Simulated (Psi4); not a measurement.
# MP3/aug-cc-pVTZ run of AlCl (aluminium monochloride)

What is the energy change on altering one bond length of AlCl (aluminium monochloride) at MP3/aug-cc-pVTZ? 

The results are computed with Psi4 1.11.

4 further runs of the same task are left out: 4 that didn't finish.

**What is known from experiment.**

For the free AlCl molecule, ultraviolet absorption in laser-ablated gas cooled by helium puts the A¹Π(v′=0) ← X¹Σ⁺(v=0) Q branch of Al³⁵Cl, a peak of overlapping lines, at 38237.4877 ± 0.0005 cm⁻¹ [1]. Laser-induced fluorescence in a cryogenic buffer-gas beam used the same Q transitions, at a nominal wavelength of 261.5 nm [2]. A Dunham fit to the absorption data, which cover only the 0–0 and 1–1 bands, gives a minimum-to-minimum energy Tₑ of 38253.22 ± 0.02 cm⁻¹ [1]. The Q-branch peak lies about 16 cm⁻¹ below this, chiefly because the zero-point energy is smaller in the A state.

For the A state, the fit gives harmonic frequencies ωₑ of 452.54 ± 0.05 cm⁻¹ (Al³⁵Cl) and 447.19 ± 0.05 cm⁻¹ (Al³⁷Cl) [1]; anharmonicity puts the fundamentals about 11 cm⁻¹ lower. The rotational constants Bₑ are 0.24535 ± 0.00002 and 0.23958 ± 0.00002 cm⁻¹, respectively [1]. The equilibrium bond length is reported as 2.1220 Å [1], but Bₑ implies a bond about 0.002 Å longer, so the third decimal is doubtful.

For the a³Π₁ state, two experimental Tₑ values quoted from earlier work are 24593.84 and 24855.46 cm⁻¹ [1]. Their difference is close to the zero-point energy of the triplet state, so the higher value may refer to its v=0 level, counted from the ground-state minimum, rather than to its own minimum. The same two experiments give a³Π₁–a³Π₀ splittings of 65.84 and 62.36 cm⁻¹, and a³Π₂–a³Π₁ splittings of 64.16 and 64.29 cm⁻¹ [1]; the spread is thus much larger for the lower interval.

Sources

[1] "Spectroscopy on the $A^1\Pi \leftarrow X^1\Sigma^+$ Transition of Buffer-Gas Cooled AlCl" (2021, arXiv:2105.01211)
[2] "Low Duty Cycle Pulsed UV Technique for Spectroscopy of Aluminum Monochloride" (2024, arXiv:2406.03483)

This is context; the session makes no direct comparison.

### Step 1. The structure to begin with

The species is AlCl (2 atoms), meant as a singlet with charge 0. SMILES: `[Al][Cl]`. The bond length is the measured one.

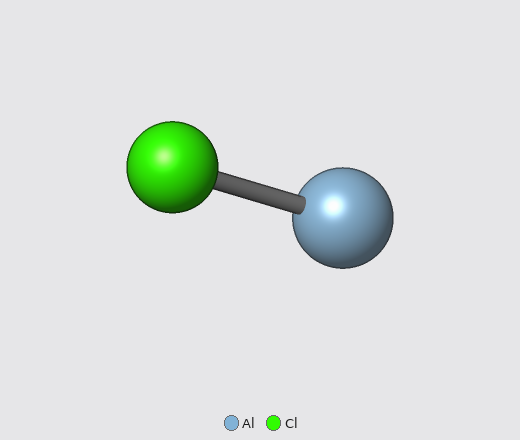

The structure, seen from a chosen angle (aluminium light blue, chlorine green).

### Step 2. The energy at MP3/aug-cc-pVTZ

input.json reads:

```json
{
 "schema_name": "qcschema_input",
 "schema_version": 1,
 "molecule": {
  "schema_name": "qcschema_molecule",
  "schema_version": 2,
  "symbols": ["Al", "Cl"],
  "geometry": [0.0, 0.0, 0.0, 0.0, 0.0, 4.02533018],
  "molecular_charge": 0,
  "molecular_multiplicity": 1,
  "fix_symmetry": "c1",
  "fix_com": true,
  "fix_orientation": true
 },
 "driver": "energy",
 "model": {
  "method": "mp3",
  "basis": "aug-cc-pVTZ"
 },
 "keywords": {
  "puream": true,
  "e_convergence": 1e-09,
  "d_convergence": 1e-08,
  "scf_type": "pk",
  "num_frozen_docc": 10,
  "mp_type": "conv"
 }
}
```

On the command line:

```bash
psi4 --qcschema input.json -n 1 --memory 1600MB
```

stdout, cut to the lines that bear on the results:

```text
[...]
  Running in c1 symmetry.
[...]
  Nuclear repulsion =   54.902328533953948
[...]
  Multiplicity = 1
[...]
  Nalpha       = 15
  Nbeta        = 15
[...]
    Number of basis functions: 100
[...]
   @RHF iter   1:  -701.49340427355173   -5.63117e-01   1.94096e-03 ADIIS/DIIS
[...]
   @RHF iter  10:  -701.51113014844725   -1.47793e-12   1.82032e-09 DIIS
[...]
    Orbital Energies [Eh]
    ---------------------
    Doubly Occupied:
       1A   -104.812343     2A    -58.518090     3A    -10.539154
       4A     -8.005209     5A     -8.004573     6A     -8.004573
       7A     -4.927691     8A     -3.236448     9A     -3.235995
      10A     -3.235995    11A     -1.069618    12A     -0.547050
      13A     -0.461978    14A     -0.461978    15A     -0.330192
[...]
  @RHF Final Energy:  -701.51113014844725
   => Energetics <=
    Nuclear Repulsion Energy =             54.9023285339539484
    One-Electron Energy =               -1082.0451482524458697
    Two-Electron Energy =                 325.6316895700445571
    Total Energy =                       -701.5111301484473643
[...]
 Multipole Moments:
 ------------------------------------------------------------------------------------
     Multipole            Electronic (a.u.)      Nuclear  (a.u.)        Total (a.u.)
 ------------------------------------------------------------------------------------
 L = 1.  Multiply by 2.5417464519 to convert [e a0] to [Debye]
 Dipole X            :          0.0000000            0.0000000            0.0000000
 Dipole Y            :          0.0000000            0.0000000            0.0000000
 Dipole Z            :        -69.0137956           68.4306131           -0.5831825
 Magnitude           :                                                    0.5831825
[...]
	SCS-MP2 Total Energy (a.u.)        :  -701.75715884661633
	SOS-MP2 Total Energy (a.u.)        :  -701.75708505781677
[...]
	SOS-PI-MP2 Total Energy (a.u.)     :  -701.77600466622982
[...]
	MP2 Total Energy (a.u.)            :  -701.75730642421524
[...]
	SCS-MP3 Total Energy (a.u.)        :  -701.76318590356755
[...]
	MP3 Total Energy (a.u.)            :  -701.78141465201986
[...]
```

The result, in JSON:

```text
{
 "driver": "energy",
 "model": {
  "method": "mp3",
  "basis": "aug-cc-pVTZ"
 },
 "success": true,
 "return_result": -701.7814146520199,
 "properties": {
  "calcinfo_nbasis": 100,
  "calcinfo_nmo": 100,
  "calcinfo_nalpha": 15,
  "calcinfo_nbeta": 15,
  "calcinfo_natom": 2,
  "nuclear_repulsion_energy": 54.90232853395395,
  "return_energy": -701.7814146520199,
  "scf_one_electron_energy": -1082.0451482524459,
  "scf_two_electron_energy": 325.63168957004456,
  "scf_dipole_moment": [3.186755977008422e-15, 3.774427087996427e-15, -0.58318250310586],
  "scf_total_energy": -701.5111301484473,
  "scf_iterations": 10,
  "mp2_same_spin_correlation_energy": -0.056980191637601624,
  "mp2_opposite_spin_correlation_energy": -0.1891960841304126,
  "mp2_singles_energy": 0.0,
  "mp2_doubles_energy": -0.2461762757680142,
  "mp2_correlation_energy": -0.2461762757679935,
  "mp2_total_energy": -701.7573064242152
 }
}
```

Run time: 53 s. Hardware: 1 thread of Intel Xeon at 2.50GHz (Skylake/Cascade Lake), shared host; peak memory 0.96 GiB.

### Step 3. The distorted shape at the same level

alcl.dat reads:

```
memory 1.6 GB

molecule {
  Al     0.000000     0.000000    -1.065087
  Cl     0.000000     0.000000     2.130113
  units angstrom
  symmetry c1
}

set globals {
  reference       rhf
  puream          true
  e_convergence   1e-09
  d_convergence   1e-08
  scf_type        pk
  num_frozen_docc 10
  mp_type         conv
}

energy('mp3/aug-cc-pVTZ')
print_variables()
```

On the command line:

```bash
psi4 -n 1 alcl.dat alcl.out
```

alcl.out, cut to the lines that bear on the results:

```text
[...]
  Running in c1 symmetry.
[...]
  Nuclear repulsion =   36.601202916271291
[...]
  Multiplicity = 1
[...]
  Nalpha       = 15
  Nbeta        = 15
[...]
    Number of basis functions: 100
[...]
   @RHF iter   1:  -701.37604532521561   -8.02199e-01   2.88101e-03 DIIS/ADIIS
[...]
   @RHF iter  11:  -701.43866261292771   -2.16005e-12   1.87503e-09 DIIS
[...]
    Orbital Energies [Eh]
    ---------------------
    Doubly Occupied:
       1A   -104.716343     2A    -58.615144     3A    -10.439092
       4A     -7.905203     5A     -7.904767     6A     -7.904767
       7A     -5.019489     8A     -3.325758     9A     -3.325758
      10A     -3.325021    11A     -0.938226    12A     -0.471011
      13A     -0.350794    14A     -0.350794    15A     -0.347133
[...]
  @RHF Final Energy:  -701.43866261292771
   => Energetics <=
    Nuclear Repulsion Energy =             36.6012029162712906
    One-Electron Energy =               -1046.2011360133808466
    Two-Electron Energy =                 308.1612704841817845
    Total Energy =                       -701.4386626129278284
[...]
 Multipole Moments:
 ------------------------------------------------------------------------------------
     Multipole            Electronic (a.u.)      Nuclear  (a.u.)        Total (a.u.)
 ------------------------------------------------------------------------------------
 L = 1.  Multiply by 2.5417464519 to convert [e a0] to [Debye]
 Dipole X            :          0.0000000            0.0000000            0.0000000
 Dipole Y            :         -0.0000000            0.0000000           -0.0000000
 Dipole Z            :         -4.2460106            0.3987400           -3.8472707
 Magnitude           :                                                    3.8472707
[...]
	SCS-MP2 Total Energy (a.u.)        :  -701.68303276297615
	SOS-MP2 Total Energy (a.u.)        :  -701.68357137058467
[...]
	SOS-PI-MP2 Total Energy (a.u.)     :  -701.70241050578909
[...]
	MP2 Total Energy (a.u.)            :  -701.68195554775923
[...]
	SCS-MP3 Total Energy (a.u.)        :  -701.68889348442997
[...]
	MP3 Total Energy (a.u.)            :  -701.70539843357460
[...]
```

It took 56 s on 1 thread of Intel Xeon at 2.50GHz (Skylake/Cascade Lake), shared host; peak memory 0.96 GiB.

### Step 4. Results

Level: MP3/aug-cc-pVTZ, 10 core orbitals frozen.

| quantity | value |
| --- | --- |
| first shape: total energy | -701.78141 Eh |
| first shape: HOMO energy (Hartree–Fock orbitals) | -8.98 eV |
| first shape: LUMO energy (Hartree–Fock orbitals) | 0.47 eV |
| first shape: HOMO–LUMO gap (Hartree–Fock orbitals) | 9.46 eV |
| first shape: correlation energy (10 core orbitals frozen) | -270.3 mEh |
| distorted shape: total energy | -701.70540 Eh |
| distorted shape: HOMO energy (Hartree–Fock orbitals) | -9.45 eV |
| distorted shape: LUMO energy (Hartree–Fock orbitals) | -0.73 eV |
| distorted shape: HOMO–LUMO gap (Hartree–Fock orbitals) | 8.72 eV |
| distorted shape: correlation energy (10 core orbitals frozen) | -266.7 mEh |
| energy change with the Al1–Cl2 bond stretched from 2.130 to 3.195 Å | 2.069 eV |

**Reading.** With the Al1–Cl2 bond stretched from 2.130 to 3.195 Å the energy rises by 2.07 eV (200 kJ/mol). The first shape isn't relaxed at this level, so the change isn't measured from a minimum.
